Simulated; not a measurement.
# Density of states and valence spectrum of MgPb₂WO₆

MgPb₂WO₆, cubic, space group Fm3̄m (No. 225), with a = 8.085 Å. An r²SCAN calculation by the program (a plane-wave cutoff of 500 eV and 6 × 6 × 6 k-points); the density of states was taken on 8 × 8 × 8 k-points. Each shell's density of states is weighted with its atomic cross section and its angular factor (unpolarised light, analyser at 60°) and broadened (Gaussian of 0.45 eV, Lorentzian of 0.1 eV growing by 0.05 eV per eV of depth).

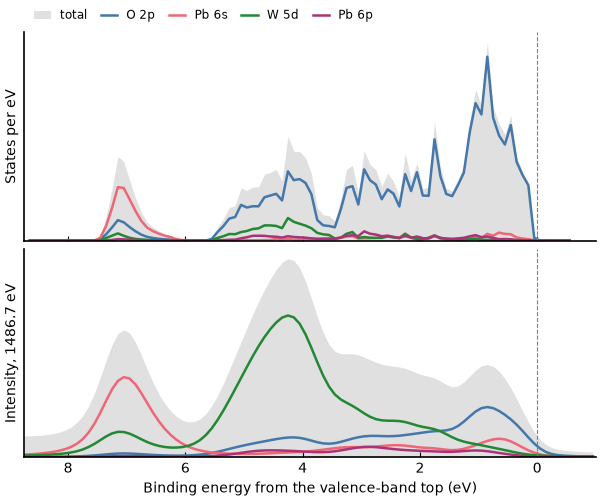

Of the filled states in the plot 75 % are O 2p, but they give 19 % of the intensity that these states yield at 1486.7 eV, since their cross section per electron is small. In the plot the spectrum peaks at 0.9 eV (O 2p, 54 %), 4.3 eV (W 5d, 71 %) and 7.1 eV (Pb 6s, 63 %). Another strong line lies outside the plot: Pb 5d at 16.1 eV. Measured levels of such inner shells lie deeper. Spin–orbit coupling, left out here, splits the Pb 5d line. With the lifetime broadening chosen here, its tail reaches into the plot and counts in the shares. Deeper filled states (mostly O 2s, near 17.9 eV) aren't shown.

Kohn–Sham levels stand in for ionisation energies here, which is an approximation. Spin–orbit coupling is left out. It splits the 6p states of Pb by over 1 eV, so the real states there look different. The structure is taken as given: this run doesn't tell whether it is the form that the compound takes at room conditions.

Cost of the run (SCF, states at listed k-points, bands and DOS, r2SCAN, MgPb2WO6, 10 atoms, k-mesh 6×6×6, cutoff 500 eV, dense mesh 8×8×8): 44 s of wall time on 2 threads of Arm Neoverse V1, shared host.
